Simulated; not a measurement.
Single-point calculation of Ni3Ge

The run: single-point calculation of Ni3Ge (Pm-3m, 4 atoms in the cell). Method and program: DFT, PBE, plane waves, PAW, no spin polarisation (unnamed code).

The structure derives from a Materials Project entry.

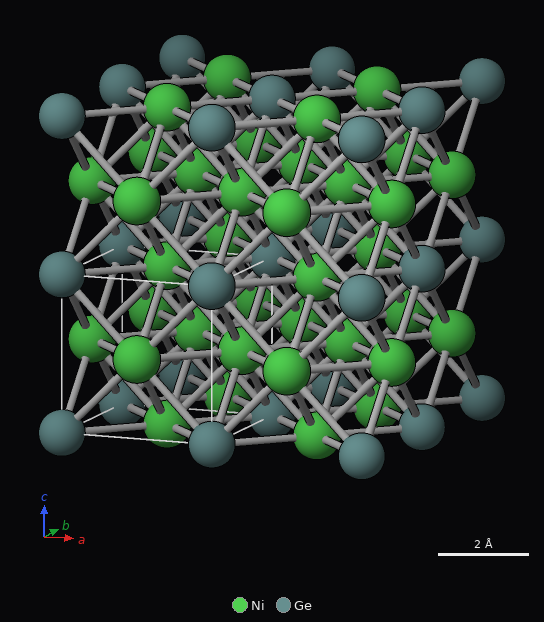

Fig. 1: The structure (ball-and-stick view of the cell of the calculation, repeated 2 × 2 × 2, seen slightly off an axis).

### The input
```yaml
crystal:
  lattice:
    - [3.6041448288, 0.0, 0.0]
    - [0.0, 3.6041448288, 0.0]
    - [0.0, 0.0, 3.6041448288]
  atoms:
    - { symbol: Ni, position: [0.5, 0.0, 0.5] }
    - { symbol: Ni, position: [0.0, 0.5, 0.5] }
    - { symbol: Ni, position: [0.5, 0.5, 0.0] }
    - { symbol: Ge, position: [0.0, 0.0, 0.0] }
basis:
  ecutwfc: 420
kpoints:
  mp_grid: { grid: [12, 12, 12] }
hamiltonian:
  xc: pbe
  pseudopotentials: { kind: paw, source: jth }
scf:
  occupations: { method: fermi_dirac, width: 0.15 }
output:
  forces: true
  eigenvalues: true
  stress: true
```

Launch command:
```bash
dft run input.yaml --threads 2 --pin off --max-ram 7168MiB --backend cpu --events-out ev --progress --plain --runs-dir out
```

### The program's output
```
Warning: basis.ecutwfc = 420 eV is below the records' recommended 2400 eV, and the density's cutoff is lower with it unless basis.ecutrho_ratio is high enough to keep the records' density cutoff: compare with a run at a higher cutoff
Warning: [file] the checks of this Ni dataset prove no rule for summing its radial tables, as where they were carried onto another mesh than they were made on, and Gregory's rule is taken, under which a leading mesh point left out moves its sums only by what lay on the interval it spanned. That does not make them correct, and they differ from Quantum ESPRESSO's on this file; a re-export a fraction of a mesh step off can move them. hamiltonian.pseudopotentials.radial_quadrature: simpson_from_first_knot sums it by `pw.x`'s rule; on a PAW file no value gives `pw.x`'s numbers. What more to know: hamiltonian.pseudopotentials.radial_quadrature, in the input reference
Warning: [file] the checks of this Ge dataset prove no rule for summing its radial tables, as where they were carried onto another mesh than they were made on, and Gregory's rule is taken, under which a leading mesh point left out moves its sums only by what lay on the interval it spanned. That does not make them correct, and they differ from Quantum ESPRESSO's on this file; a re-export a fraction of a mesh step off can move them. hamiltonian.pseudopotentials.radial_quadrature: simpson_from_first_knot sums it by `pw.x`'s rule; on a PAW file no value gives `pw.x`'s numbers. What more to know: hamiltonian.pseudopotentials.radial_quadrature, in the input reference
Engine: dft, aarch64-unknown-linux-gnu
Pseudopotentials: kind: paw
Pseudopotential: Ni, paw, valence charge 18, recommended cutoff 2400 eV (normal), Ni.paw
Pseudopotential: Ge, paw, valence charge 14, recommended cutoff 1080 eV (normal), Ge.paw
Functional definition: PBE
  parameter kappa = 0.804
  parameter beta = 0.06672455060314922
  exchange = pbe_x(kappa = kappa, mu = beta*pi^2/3)
  correlation = pbe_c(beta = beta)
Crystal: 4 atoms, lattice volume = 46.817 Å³
Basis set: ecut = 420 eV, 925 PW (Γ), exchange–correlation on 50×50×50 points (8 copies of the dense FFT grid, shifted against one another)
Bands: 41, of which v1, the nominal top of the filled ones, is band 34 counted from 1 (33 counted from 0)
Symmetry: 48 space group operations
Space group: Pm-3m (ITA 221), of the structure as read, at distance tolerance 3.6e-5 Å
k-points: 84 of 1728
Non-local potential: Ni, projectors of the file, l = 0: 2, l = 1: 2, l = 2: 2
Non-local potential: Ge, projectors of the file, l = 0: 2, l = 1: 2, l = 2: 2
PAW form: soft (Blöchl's): semilocal exchange-correlation on the pseudo side does not see the compensation charge
PAW one-centre angular grid: Ni, 590 points (default); XC on 64 Gauss nodes
PAW one-centre angular grid: Ge, 590 points (default); XC on 64 Gauss nodes
Initial density: superposition of atomic densities (chi_scale 0.1, normalization cell, long waves kept (reshape's long-wave potential 0.00 eV rms))
Initial wavefunctions: pseudopotential atomic-orbital guess
Functional: x = pbe(κ = 0.804, μ = 0.2195149727645171), c = pbe(β = 0.06672455060314922)
SCF iter   1: F=—  HF=-21791.303410 eV  |F-HF|=—  |Δ(HF+E_count)|=         —  Δρ=9.17e-2  dr2=3.78e0  ethr=3.10e-3  ⟨swp⟩=9.7  Hψ=19049  notcnv=0  defer=5
preconditioner: auto → Kerker (q_TF=auto, 2.903 Å⁻¹)  [metal: Δε(μ)=0.042 eV  Ē_g=12.515 eV  σ=0.150 eV  W_gap=0.07  n_scr=18 (ndim 8)  ℏωp=36.0 eV  f_vac=0.000  D(μ)=1.76/eV (n_scr^D=18)]
SCF iter   2: F=—  HF=-21790.716237 eV  |F-HF|=—  |Δ(HF+E_count)|=   5.87e-1  Δρ=5.90e-2  dr2=2.04e0  ethr=3.10e-3  ⟨swp⟩=3.2  Hψ=5195  notcnv=0  defer=45
SCF iter   3: F=—  HF=-21790.225535 eV  |F-HF|=—  |Δ(HF+E_count)|=   4.91e-1  Δρ=1.25e-2  dr2=1.37e-1  ethr=3.00e-3  ⟨swp⟩=3.1  Hψ=5630  notcnv=0  defer=45
SCF iter   4: F=—  HF=-21790.185961 eV  |F-HF|=—  |Δ(HF+E_count)|=   3.96e-2  Δρ=4.83e-3  dr2=7.28e-3  ethr=2.02e-4  ⟨swp⟩=2.2  Hψ=6526  notcnv=0  defer=32
SCF iter   5: F=—  HF=-21790.181775 eV  |F-HF|=—  |Δ(HF+E_count)|=   4.19e-3  Δρ=2.18e-3  dr2=2.89e-3  ethr=1.07e-5  ⟨swp⟩=2.0  Hψ=4097  notcnv=0  defer=32
SCF iter   6: F=—  HF=-21790.180552 eV  |F-HF|=—  |Δ(HF+E_count)|=   1.22e-3  Δρ=3.78e-4  dr2=1.23e-4  ethr=4.25e-6  ⟨swp⟩=2.0  Hψ=4576  notcnv=0  defer=32
SCF iter   7: F=—  HF=-21790.180496 eV  |F-HF|=—  |Δ(HF+E_count)|=   5.60e-5  Δρ=9.94e-5  dr2=5.71e-6  ethr=1.80e-7  ⟨swp⟩=2.0  Hψ=5387  notcnv=0  defer=32
SCF iter   8: F=—  HF=-21790.180484 eV  |F-HF|=—  |Δ(HF+E_count)|=   1.20e-5  Δρ=3.67e-5  dr2=4.69e-7  ethr=8.40e-9  ⟨swp⟩=2.0  Hψ=5260  notcnv=0  defer=32
SCF iter   9: F=-21790.180483 eV  HF=-21790.180484 eV  |F-HF|=7.40e-8  |Δ(HF+E_count)|=   1.85e-7  Δρ=1.24e-5  dr2=5.08e-8  ethr=1.47e-10  ⟨swp⟩=10.0  Hψ=19103  notcnv=0
SCF 1 converged in 9 iterations: F = -21790.180483 eV  dr2 = 5.08e-8
  greatest PAW one-centre occupation: 1.009 electrons in one spin orbital (limit 2), on the Ni atom at site 1 (counted from 0), in its partial waves of l = 1
```

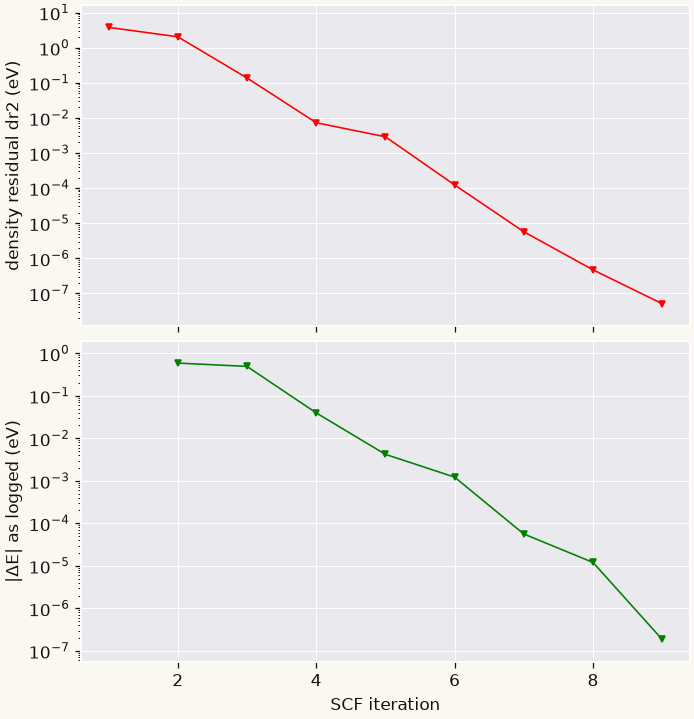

Fig. 2: Convergence of the self-consistent field: density residual dr2 and size of the energy change against the SCF iteration. The residual falls at every step.

```
SCF converged after 9 iterations
Free energy (F): -21790.180483 eV
Harris-Foulkes:  -21790.180484 eV  (|F-HF|=7.40e-8)
Internal energy: -21789.961398 eV  (E = F + TS)
E sigma→0 (E₀):  -21790.070941 eV
Entropy (-TS):   -0.219086 eV (-54.771 meV/atom)
Fermi energy:    19.358870 eV
--- Per-component energies (eV) ---
  E_band       = -795.504154
  E_kinetic    = 2638.379507
  E_local      = -11114.054721  (includes V_loc(G=0)·N_el)
  E_nonlocal   = -843.637087
  E_hartree    = 3815.785296
  E_xc         = -621.749463
  E_vxc        = -806.259426  (∫ρ·V_xc dr)
  E_paw        = -5022.881743  (= ΣΔE_a)
  E_vpaw       = 1698.523398  (= ΣTr[D̂ρ^β])
  E_aug_tail   = -0.002099  (compensation charges beyond the density's cutoff)
  E_ewald      = -10641.801088
  E_smearing   = -0.219086  (= −TS)
  E_closure    = 0.000000  (closes the sum)
  Σ components = -21790.180483   (vs F -21790.180483, Δ=0.00e0)
--- Forces (eV/Å), atoms counted from 1 ---
  atom   1  Ni     0.00000000    -0.00000000    -0.00000000
  atom   2  Ni     0.00000000     0.00000000     0.00000000
  atom   3  Ni     0.00000000    -0.00000000    -0.00000000
  atom   4  Ge    -0.00000000    -0.00000000     0.00000000
  max |Σ_I F_I| component: 2.66e-28 eV/Å
--- Stress (GPa, compression-positive) ---
       -3.087013      -0.000000      -0.000000
       -0.000000      -3.087013       0.000000
       -0.000000       0.000000      -3.087013
  P = ⅓ Tr σ = -3.0870 GPa (-30.870 kbar)
--- Band table (eV; the first three rows and the last of 84) ---
  k-point 0: bands = ["-84.5770", "-84.5508", "-84.5508", "-44.7175", "-44.7175", "-44.7175", "-44.5685", "-44.5685", "-44.5685", "-44.5280", "-44.5280", "-44.5280", "-5.2679", "-5.2679", "-5.2569", "-5.2569", "-5.2569", "7.2390", "14.9045", "15.9386", "15.9386", "16.1932", "16.1932", "16.1932", "17.7380", "17.7380", "17.7380", "18.4274", "18.4274", "18.4274", "18.7222", "18.7222", "19.2390", "19.2390", "19.2390", "19.3153", "22.7644", "25.8654", "25.8654", "29.3999", "29.3999"]
  k-point 1: bands = ["-84.5755", "-84.5512", "-84.5510", "-44.6754", "-44.6754", "-44.6663", "-44.6137", "-44.5661", "-44.5661", "-44.5064", "-44.4932", "-44.4932", "-5.2677", "-5.2665", "-5.2568", "-5.2568", "-5.2566", "7.3132", "14.8912", "15.8013", "15.9607", "16.2224", "16.2224", "16.2484", "17.6765", "17.6765", "17.8527", "18.1632", "18.5512", "18.5512", "18.7267", "18.7674", "19.1996", "19.2415", "19.3919", "19.3919", "23.0106", "25.8415", "26.1395", "29.1542", "29.2245"]
  k-point 2: bands = ["-84.5737", "-84.5525", "-84.5510", "-44.6974", "-44.6633", "-44.6633", "-44.6069", "-44.5609", "-44.5609", "-44.4839", "-44.4839", "-44.4388", "-5.2670", "-5.2627", "-5.2569", "-5.2569", "-5.2565", "7.5327", "14.6411", "15.5149", "16.1084", "16.1977", "16.1977", "16.2984", "17.4984", "17.4984", "17.7528", "17.7964", "18.5788", "18.5788", "18.7343", "18.7995", "19.1162", "19.2492", "19.8965", "19.8965", "23.3928", "25.8563", "26.9135", "28.5750", "28.5751"]
  k-point 83: bands = ["-84.5591", "-84.5591", "-84.5591", "-44.7001", "-44.7001", "-44.7001", "-44.6657", "-44.5329", "-44.5329", "-44.5329", "-44.4181", "-44.4181", "-5.2674", "-5.2674", "-5.2674", "-5.2361", "-5.2361", "10.6385", "15.5454", "15.5454", "15.5454", "15.7222", "15.7222", "15.7222", "17.4182", "17.4182", "17.4182", "18.0673", "18.0673", "18.0673", "18.2990", "18.2990", "18.8817", "19.0469", "19.0469", "19.0469", "19.7510", "23.1931", "23.1931", "23.1931", "35.8069"]
```

### Results in brief

- outcome: converged
- space group (tolerance 0.01 Å): Pm-3m (221)
- electrons treated: 68
- free energy: −21790.1805 eV
- Fermi energy: 19.359 eV
- gap on the k-point mesh: none (metallic)
- pressure: −3.09 GPa
- largest force (length of the vector): under 0.001 eV/Å
- hardware: 2 threads of Arm Neoverse V2, 24 GiB of memory available, shared host
- wall time: 4.8 s (CPU time 9.3 s)
- peak memory: 0.36 GiB

### Notes

Settings chosen away from the usual ones: hamiltonian.pseudopotentials set to {"kind": "paw", "source": "jth"}. These settings are looser than, or depart from, a standard set-up, so the numbers are not reference values for this system. Results for this metal are sensitive to the k-point mesh. Notes on the run: the cutoff is below the recommended one. The run has no spin polarisation, so a magnetic state may lie lower.
